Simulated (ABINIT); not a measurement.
# BaTe (Fm-3m): G0W0 in ABINIT against the screening cutoff in the self-energy, part 2 of 2

How does the gap of BaTe (Fm-3m) converge in the screening cutoff in the self-energy?

ABINIT 10.8.3; PBE and many-body steps on it, plane waves. Known limits of the many-body steps: not at the basis limit; exchange with frozen shells missing; no spin-orbit coupling; coarse k mesh.

So far. Step 5 (2.3 Ha): The gap on the mesh goes from 1.54 eV to 2.67 eV, a correction of +1.13 eV. Step 6 (3.2 Ha): Against the run before, the gap moves by +0.059 eV.

The database entry behind the starting cell differs from later determinations by our own check (about 0.2 % short), so it need not match the best structure at ambient conditions.

## Step 7: 4.9 Ha

Level of this step: G0W0 on PBE, plane waves, norm-conserving pseudopotentials (ABINIT).

run.abi reads:

```
acell 3*1.0 Angstrom
rprim 
  -0.000000000000 3.493000000000 3.493000000000
  3.493000000000 -0.000000000000 3.493000000000
  3.493000000000 3.493000000000 -0.000000000000
ntypat 2
znucl 56 52
natom 2
typat 1 2
xred 
  0.000000000000 0.000000000000 0.000000000000
  0.500000000000 0.500000000000 0.500000000000
pp_dirpath "pseudos"
pseudos "Ba.upf, Te.upf"
ecut 34
ngkpt 2 2 2
nshiftk 1
shiftk 0 0 0
kptopt 1
chksymbreak 0
istwfk *1
occopt 1
irdwfk 1
optdriver 4
nband 151
gwcalctyp 0
ecutsigx 34
symsigma 1
nkptgw 2
kptgw 
  0.0000000000 0.0000000000 0.0000000000
  0.5000000000 0.5000000000 0.0000000000
bdgw 
  11 17
  12 15
ecuteps 4.9
irdscr 1
ppmodel 1
indata_prefix "in"
outdata_prefix "out"
tmpdata_prefix "tmp"
```

Command:

```
> OMP_NUM_THREADS=1 mpirun -n 4 abinit run.abi > log
```

The program printed:

```text
.Version 10.8.3 of ABINIT. v10.8.2 released Aug 2026.

 Symmetries : space group Fm -3 m (#225); Bravais cF (face-center cubic)
[... echo of the input left out ...]
== DATASET  1 ==================================================================
-   mpi_nproc: 4, omp_nthreads: 1 (-1 if OMP is not activated)

--- !DatasetInfo
iteration_state: {dtset: 1, }
dimensions: {natom: 2, nkpt: 3, mband: 151, nsppol: 1, nspinor: 1, nspden: 1, mpw: 5577, }
cutoff_energies: {ecut:  34.0, pawecutdg:  -1.0, }
[...]
Band     E0 <VxcDFT>   SigX SigC(E0)      Z dSigC/dE  Sig(E)    E-E0       E
[...]
14   5.177  -7.544  -3.643  -3.528   0.816  -0.225  -7.239   0.304   5.481
       15   8.114 -10.441  -5.557  -3.921   0.809  -0.237  -9.662   0.779   8.893

== END DATASET(S) ==============================================================
================================================================================

 -outvars: echo values of variables after computation  --------
           etotal      0.0000000000E+00
            nband         151
             nkpt           3
          spgroup         225
 [... the other variables as echoed above ...]

 Calculation completed.
```

It took 17 s on 4 MPI ranks of Arm Neoverse N1, shared host; peak memory 0.89 GiB.

This step gave:

```
G0W0 gap on the points computed              : 2.759 eV
starting gap on the mesh                     : 1.541 eV
k of the valence top                         : 0, 0, 0
k of the conduction bottom                   : 0.5, 0.5, 0
least direct G0W0 gap on the computed points : 3.124 eV
```

Against the run before, the gap moves by +0.032 eV.

## Step 8: 6.5 Ha

Edit run.abi of step 7 so:

```diff
@@ -35,3 +35,3 @@
   12 15
-ecuteps 4.9
+ecuteps 6.5
 irdscr 1
```

The program printed:

```text
.Version 10.8.3 of ABINIT. v10.8.2 released Aug 2026.

 Symmetries : space group Fm -3 m (#225); Bravais cF (face-center cubic)
[... echo of the input left out ...]
== DATASET  1 ==================================================================
-   mpi_nproc: 4, omp_nthreads: 1 (-1 if OMP is not activated)

--- !DatasetInfo
iteration_state: {dtset: 1, }
dimensions: {natom: 2, nkpt: 3, mband: 151, nsppol: 1, nspinor: 1, nspden: 1, mpw: 5577, }
cutoff_energies: {ecut:  34.0, pawecutdg:  -1.0, }
[...]
Band     E0 <VxcDFT>   SigX SigC(E0)      Z dSigC/dE  Sig(E)    E-E0       E
[...]
14   5.177  -7.544  -3.643  -3.529   0.816  -0.225  -7.240   0.303   5.480
       15   8.114 -10.441  -5.557  -3.926   0.808  -0.237  -9.666   0.775   8.889

== END DATASET(S) ==============================================================
================================================================================

 -outvars: echo values of variables after computation  --------
           etotal      0.0000000000E+00
            nband         151
             nkpt           3
          spgroup         225
 [... the other variables as echoed above ...]

 Calculation completed.
```

Run time: 29 s. Hardware: 4 MPI ranks; peak memory 0.99 GiB; 2 min of CPU time.

This step gave:

* G0W0 gap on the points computed: 2.762 eV
* starting gap on the mesh: 1.541 eV
* k of the valence top: 0, 0, 0
* k of the conduction bottom: 0.5, 0.5, 0
* least direct G0W0 gap on the computed points: 3.128 eV

Against the run before, the gap moves by +0.003 eV.

## Step 9: Side by side

Times are wall times on 4 MPI ranks of Arm Neoverse N1, shared host, good to a factor of about two. A run's time includes the screening step that it read.

| run | mesh | bands | screening cutoff (eV) | DFT gap (eV) | gap on the mesh (eV) | direct (eV) | ε∞ used | time |
| --- | --- | --- | --- | --- | --- | --- | --- | --- |
| 0.7 Ha | 2×2×2 | 151 | 19 | 1.541 | 2.565 | 2.949 | 11.87 | 24 s |
| 1.3 Ha | 2×2×2 | 151 | 35.4 | 1.541 | 2.558 | 2.942 | 11.87 | 24 s |
| 2.3 Ha | 2×2×2 | 151 | 62.6 | 1.541 | 2.668 | 3.040 | 11.87 | 25 s |
| 3.2 Ha | 2×2×2 | 151 | 87.1 | 1.541 | 2.727 | 3.093 | 11.87 | 27 s |
| 4.9 Ha | 2×2×2 | 151 | 133.3 | 1.541 | 2.759 | 3.124 | 11.87 | 35 s |
| 6.5 Ha | 2×2×2 | 151 | 176.9 | 1.541 | 2.762 | 3.128 | 11.87 | 48 s |

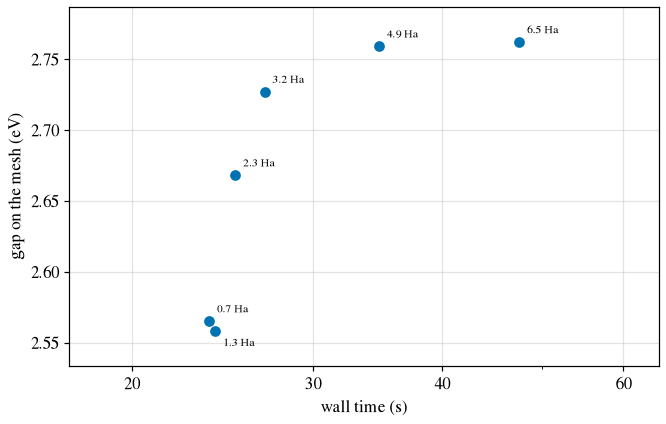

Result against wall time.

## Step 10: Summary of results

| Quantity | Value |
| --- | --- |
| 0.7 Ha | 2.565 eV |
| 1.3 Ha | 2.558 eV |
| 2.3 Ha | 2.668 eV |
| 3.2 Ha | 2.727 eV |
| 4.9 Ha | 2.759 eV |
| 6.5 Ha | 2.762 eV |
| known limits | not at the basis limit; exchange with frozen shells missing; no spin-orbit coupling; coarse k mesh |

**Reading.** The setting moved: screening cutoff in the self-energy. From 0.7 Ha to 6.5 Ha the gap moves by +0.20 eV. It holds to 0.03 eV from 4.9 Ha on. Bands and screening cutoff are coupled, so a series along one setting does not show full convergence. Bands and cutoff are finite, so the gap is not at the basis limit. The miss can reach some tenths of an eV and take either sign; the mesh is an error of its own. In the G0W0 runs levels were corrected at 2 k points alone, so a gap called «on the mesh» is the least over those, and an edge elsewhere would be missed. The 2×2×2 mesh is coarse for this cell, which bears on the long-range parts of exchange and screening. The norm-conserving file of at least one element keeps a d shell over frozen s and p shells of the same row. Exchange with those shells is missing from the self-energy, an error of 0.3 to 0.9 eV in cases checked, whose sign depends on which edge lies on those atoms. The many-body steps are scalar-relativistic: spin-orbit coupling is not in them.

[Paths, hosts, dates, memory and timing lines, banners, echoed tables and standing remarks are left out of the program output.]

[Logs are printed without paths, hosts, clocks, repeated set-up lines and the standing remarks that a program may print on its own settings, such as how far it seeks lower states.]

[Runs of the session that timed out or met a known fault of the program may be left out.]

[Hosts, paths, dates, database ids (printed as entryN), source tags and the programs' standing remarks are cut or masked in the printed files.]

[G0W0 gaps are taken among the corrected bands and points alone; a level outside them can change the order at an edge.]

[Where the unnamed code stands beside ABINIT at settings called matched, ABINIT's density can come from a denser mesh and the files from another edition; pairs whose starting gaps differed by over 0.03 eV were left out, so agreement reads better than it is.]
